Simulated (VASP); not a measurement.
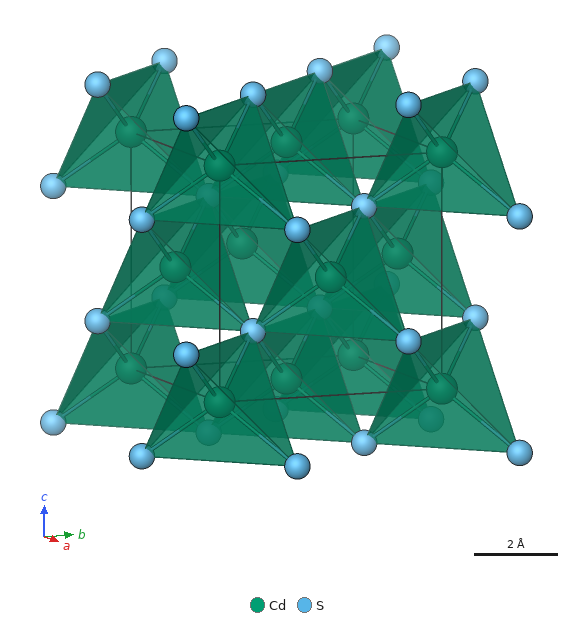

Figure 1. The input geometry (polyhedral view of the cell 4 times as large as that of the calculation, set on its symmetry axes, seen slightly off an axis; polyhedra are completed across the faces of the cell). An atom can appear more than once, as a periodic image.

**CdS: Born-charge calculation (part 1 of 2)**

CdS (F-43m, 2 atoms in the cell), computed with Kohn-Sham DFT of a periodic cell, PBE, VASP PAW PBE potentials, recommended, no spin polarisation (VASP 6.6.1).

The structure derives from an entry of the Crystallography Open Database.

OSZICAR:
```
N       E                     dE             d eps       ncg     rms          rms(c)
DAV:   1     0.607930084007E+02    0.60793E+02   -0.64031E+03  1326   0.707E+02
DAV:   2    -0.459055915472E+01   -0.65384E+02   -0.63153E+02  1522   0.207E+02
DAV:   3    -0.656707621091E+01   -0.19765E+01   -0.19741E+01  1362   0.362E+01
DAV:   4    -0.658010627147E+01   -0.13030E-01   -0.13029E-01  1452   0.300E+00
DAV:   5    -0.658026021870E+01   -0.15395E-03   -0.15395E-03  1407   0.312E-01    0.804E+00
DAV:   6    -0.605287949788E+01    0.52738E+00   -0.10608E+00  1398   0.141E+01    0.621E+00
DAV:   7    -0.603553763667E+01    0.17342E-01   -0.22523E-01  1272   0.358E+00    0.322E+00
DAV:   8    -0.603562782680E+01   -0.90190E-04   -0.21553E-02  1297   0.197E+00    0.276E-01
DAV:   9    -0.603526593789E+01    0.36189E-03   -0.30869E-03  1412   0.861E-01    0.708E-02
DAV:  10    -0.603539565190E+01   -0.12971E-03   -0.27179E-04  1287   0.148E-01    0.678E-02
[... 115 further cycles ...]
RMM:   5    -0.107886959779E+00   -0.23376E-05   -0.37368E-06  7122   0.133E-02    0.719E-03
RMM:   6    -0.107883743416E+00    0.32164E-05   -0.51865E-08  7309   0.160E-03    0.498E-03
RMM:   7    -0.107896611491E+00   -0.12868E-04   -0.26204E-07  6352   0.238E-03    0.373E-04
RMM:   8    -0.107893299862E+00    0.33116E-05   -0.14241E-08  7352   0.507E-04    0.168E-04
RMM:   9    -0.107891133224E+00    0.21666E-05    0.97886E-09  7021   0.338E-04    0.117E-04
RMM:  10    -0.107891975541E+00   -0.84232E-06   -0.41251E-09  6999   0.111E-04    0.502E-05
RMM:  11    -0.107892089814E+00   -0.11427E-06   -0.15158E-09  7089   0.310E-05    0.499E-06
RMM:  12    -0.107892044257E+00    0.45556E-07    0.54009E-09  6659   0.609E-06    0.297E-06
RMM:  13    -0.107892067139E+00   -0.22882E-07   -0.56809E-09  5428   0.267E-06    0.197E-07
RMM:  14    -0.107892067709E+00   -0.56947E-09   -0.24969E-09  3316   0.107E-06    0.243E-07
 Linear response finished
```

Parts of OUTCAR:
```
PREC = Accurate
   ENCUT = 250
   EDIFF = 1E-8
   ISMEAR = 0
   LREAL = F
   LASPH = T
   NELM = 60
   ISIF = 2
   GGA = PE
   LEPSILON = T
   IBRION = 8
   NSW = 1

 ion  position               nearest neighbor table
   1  0.000  0.000  0.000-   2 2.50   2 2.50   2 2.50   2 2.50
   2  0.250  0.250  0.250-   1 2.50   1 2.50   1 2.50   1 2.50

  LATTYP: Found a face centered cubic cell.
 ALAT       =     5.7666281792

  Lattice vectors:

 A1 = (   0.0000000000,   2.8833140896,   2.8833140896)
 A2 = (   2.8833140896,   0.0000000000,   2.8833140896)
 A3 = (   2.8833140896,   2.8833140896,   0.0000000000)

Analysis of symmetry for initial positions (statically):
=====================================================================
 Subroutine PRICEL returns:
 Original cell was already a primitive cell.

 Routine SETGRP: Setting up the symmetry group for a
 face centered cubic supercell.

 Subroutine GETGRP returns: Found 24 space group operations
 (whereof 24 operations were pure point group operations)
 out of a pool of 48 trial point group operations.

The static configuration has the point symmetry T_d .

Analysis of symmetry for dynamics (positions and initial velocities):
=====================================================================
 Subroutine PRICEL returns:
 Original cell was already a primitive cell.

 Routine SETGRP: Setting up the symmetry group for a
 face centered cubic supercell.

 Subroutine GETGRP returns: Found 24 space group operations
 (whereof 24 operations were pure point group operations)
 out of a pool of 48 trial point group operations.

The dynamic configuration has the point symmetry T_d .

 Subroutine INISYM returns: Found 24 space group operations
 (whereof 24 operations are pure point group operations),
 and found     1 'primitive' translations

----------------------------------------------------------------------------------------

                                     Primitive cell

  volume of cell :      47.9409

  direct lattice vectors                    reciprocal lattice vectors
     0.000000000  2.883314090  2.883314090    -0.173411562  0.173411562  0.173411562
     2.883314090  0.000000000  2.883314090     0.173411562 -0.173411562  0.173411562
     2.883314090  2.883314090  0.000000000     0.173411562  0.173411562 -0.173411562

  length of vectors
     4.077621890  4.077621890  4.077621890     0.300357636  0.300357636  0.300357636

  position of ions in fractional coordinates (direct lattice)
     0.000000000  0.000000000  0.000000000
     0.250000000  0.250000000  0.250000000

  ion indices of the primitive-cell ions
   primitive index   ion index
                 1           1
                 2           2

----------------------------------------------------------------------------------------

 KPOINTS: Automatic mesh

Automatic generation of k-mesh.
 Grid dimensions read from file:
 generate k-points for:   10   10   10

 Generating k-lattice:

  Cartesian coordinates                     Fractional coordinates (reciprocal lattice)
    -0.017341156  0.017341156  0.017341156     0.100000000  0.000000000  0.000000000
     0.017341156 -0.017341156  0.017341156     0.000000000  0.100000000  0.000000000
     0.017341156  0.017341156 -0.017341156     0.000000000  0.000000000  0.100000000

  Length of vectors
     0.030035764  0.030035764  0.030035764

  Shift w.r.t. Gamma in fractional coordinates (k-lattice)
     0.000000000  0.000000000  0.000000000

 Subroutine IBZKPT returns following result:
 ===========================================

 Found     47 irreducible k-points:

 Following reciprocal coordinates:
            Coordinates               Weight
  0.000000  0.000000  0.000000      1.000000
  0.100000  0.000000  0.000000      8.000000
  0.200000  0.000000  0.000000      8.000000
  0.300000  0.000000  0.000000      8.000000
  0.400000  0.000000  0.000000      8.000000
  0.500000  0.000000  0.000000      4.000000
  0.100000  0.100000  0.000000      6.000000
  0.200000  0.100000  0.000000     24.000000
  0.300000  0.100000  0.000000     24.000000
  0.400000  0.100000  0.000000     24.000000
  0.500000  0.100000  0.000000     24.000000
 -0.400000  0.100000  0.000000     24.000000
 -0.300000  0.100000  0.000000     24.000000
 -0.200000  0.100000  0.000000     24.000000
 -0.100000  0.100000  0.000000     12.000000
  0.200000  0.200000  0.000000      6.000000
  0.300000  0.200000  0.000000     24.000000
  0.400000  0.200000  0.000000     24.000000
  0.500000  0.200000  0.000000     24.000000
 -0.400000  0.200000  0.000000     24.000000
 -0.300000  0.200000  0.000000     24.000000
 -0.200000  0.200000  0.000000     12.000000
  0.300000  0.300000  0.000000      6.000000
  0.400000  0.300000  0.000000     24.000000
 [... further k-points ...]
   k-points           NKPTS =     47   k-points in BZ     NKDIM =     47   number of bands    NBANDS=     13
   number of dos      NEDOS =    301   number of ions     NIONS =      2
   total plane-waves  NPLWV =  13824
   dimension x,y,z NGX =    24 NGY =   24 NGZ =   24
   dimension x,y,z NGXF=    48 NGYF=   48 NGZF=   48
   ions per type =               1   1
   NGX,Y,Z   is equivalent  to a cutoff of   9.78,  9.78,  9.78 a.u.
   NGXF,Y,Z  is equivalent  to a cutoff of  19.57, 19.57, 19.57 a.u.
 SYSTEM =  unknown system
   PREC   = accura    normal or accurate (medium, high low for compatibility)
   ISTART =      0    job   : 0-new  1-cont  2-samecut
   ICHARG =      2    charge: 1-file 2-atom 10-const
   ISPIN  =      1    spin polarized calculation?
   LNONCOLLINEAR =      F non collinear calculations
   LSORBIT =      F    spin-orbit coupling
   LASPH  =      T    aspherical Exc in radial PAW
   ENCUT  =  250.0 eV  18.37 Ry    4.29 a.u.   5.26  5.26  5.26*2*pi/ulx,y,z
   NELM   =     60;   NELMIN=  2; NELMDL= -5     # of ELM steps
   EDIFF  = 0.1E-07   stopping-criterion for ELM
   LREAL  =      F    real-space projection
   EDIFFG = 0.1E-06   stopping-criterion for IOM
   NSW    =      1    number of steps for IOM
   IBRION =      8    ionic relax: 0-MD 1-quasi-New 2-CG
   NFREE  =      0    steps in history (QN), initial steepest desc. (CG)
   ISIF   =      2    stress and relaxation
   ISYM   =      2    0-nonsym 1-usesym 2-fastsym
   POTIM  = 0.5000    time-step for ionic-motion
   TEBEG  =    0.0;   TEEND  =   0.0 temperature during run
   PSTRESS=    0.0 pullay stress
   NELECT =      18.0000    total number of electrons
   NUPDOWN=      -1.0000    fix difference up-down
   EMIN   =  10.00;   EMAX   =-10.00  energy-range for DOS
   EFERMI =   0.00;   METHOD = LEGACY
   ISMEAR =     0;   SIGMA  =   0.02  broadening in eV -4-tet -1-fermi 0-gaus
   EFERMI_NEDOS =   21; number of points for ismear=-14 and -15
   IALGO  =     38    algorithm
   IMIX   =      4    mixing-type and parameters
     AMIX     =   0.40;   BMIX     =  1.00
     AMIX_MAG =   1.60;   BMIX_MAG =  1.00
  volume/ion in A,a.u.               =      23.97       161.76
  Fermi-wavevector in a.u.,A,eV,Ry     =   1.181038  2.231837 18.978083  1.394850
  Thomas-Fermi vector in A             =   2.317319
   LORBIT       =      0    0 simple, 1 ext, 2 COOP (PROOUT), +10 PAW based schemes
   GGA     = PE    functional components
   LHFCALC =     F    Hartree Fock is set to
   AEXX    =    0.0000 exact exchange contribution
   IVDW    =     0    specifies the selected vdW correction
   LEPSILON=     T    determine dielectric tensor
   LRPA    =     F    only Hartree local field effects (RPA)
 non-spin polarized calculation
 Gauss-broadening in eV      SIGMA  =   0.02
  energy-cutoff  :      250.00
  volume of cell :       47.94
 maximum number of plane-waves:       444
 NGX is ok and might be reduce to    24
   NGX = 11   NGY = 11   NGZ = 11

--------------------------------------- Ionic step        1  -------------------------------------------

 number of electron      18.0000003 magnetization

 E-fermi :   1.7763     XC(G=0):  -9.3125     alpha+bet : -7.3375

 val. band max:        1.6281149222   @ k =   0.0000   0.0000   0.0000
 cond. band min:       2.8349935839   @ k =   0.0000   0.0000   0.0000
 fundamental gap:      1.2068786617
 Fermi energy:         1.7763495829

 k-point     1 :       0.0000    0.0000    0.0000
  band No.  band energies     occupation
      1     -10.9764      2.00000
      2      -6.2702      2.00000
      3      -6.2702      2.00000
      4      -6.2702      2.00000
      5      -5.7555      2.00000
      6      -5.7555      2.00000
      7       1.6281      2.00000
      8       1.6281      2.00000
      9       1.6281      2.00000
     10       2.8350      0.00000
     11       8.1839      0.00000
     12       8.1839      0.00000
     13       8.1839      0.00000

 k-point     2 :       0.1000    0.0000    0.0000
  band No.  band energies     occupation
      1     -10.9331      2.00000
      2      -6.2621      2.00000
      3      -6.2621      2.00000
      4      -6.2440      2.00000
      5      -5.7593      2.00000
      6      -5.7593      2.00000
      7       0.8617      2.00000
      8       1.5369      2.00000
      9       1.5369      2.00000
     10       3.4659      0.00000
     11       7.9933      0.00000
     12       8.3195      0.00000
     13       8.3195      0.00000

 k-point     3 :       0.2000    0.0000    0.0000
  band No.  band energies     occupation
      1     -10.8190      2.00000
      2      -6.2218      2.00000
      3      -6.2218      2.00000
      4      -6.1250      2.00000
      5      -5.7576      2.00000
      6      -5.7576      2.00000
      7      -0.3486      2.00000
      8       1.3237      2.00000
      9       1.3237      2.00000
     10       4.2274      0.00000
     11       7.8552      0.00000
     12       8.6065      0.00000
     13       8.6065      0.00000

 k-point     4 :       0.3000    0.0000    0.0000
  band No.  band energies     occupation
      1     -10.6775      2.00000
      2      -6.1826      2.00000
      3      -6.1826      2.00000
      4      -5.8866      2.00000
      5      -5.7441      2.00000
      6      -5.7441      2.00000
      7      -1.5558      2.00000
      8       1.0759      2.00000
      9       1.0759      2.00000
     10       4.6114      0.00000
     11       8.2264      0.00000
     12       8.7479      0.00000
     13       8.7479      0.00000

 k-point     5 :       0.4000    0.0000    0.0000
  band No.  band energies     occupation
      1     -10.5638      2.00000
      2      -6.1566      2.00000
      3      -6.1566      2.00000
      4      -5.7257      2.00000
      5      -5.7257      2.00000
      6      -5.5489      2.00000
      7      -2.5575      2.00000
      8       0.8885      2.00000
      9       0.8885      2.00000
     10       4.6870      0.00000
     11       8.7059      0.00000
     12       8.7059      0.00000
     13       8.8821      0.00000

 [... the levels of 18 k-points are left out ...]
```

The VASP run behind this (2 atoms in its input) took 2.6 min on one MPI rank of Intel Xeon Platinum 8488C (Sapphire Rapids). The command was `mpirun -np 1 vasp_std > vasp.out`. The host was shared with other jobs.
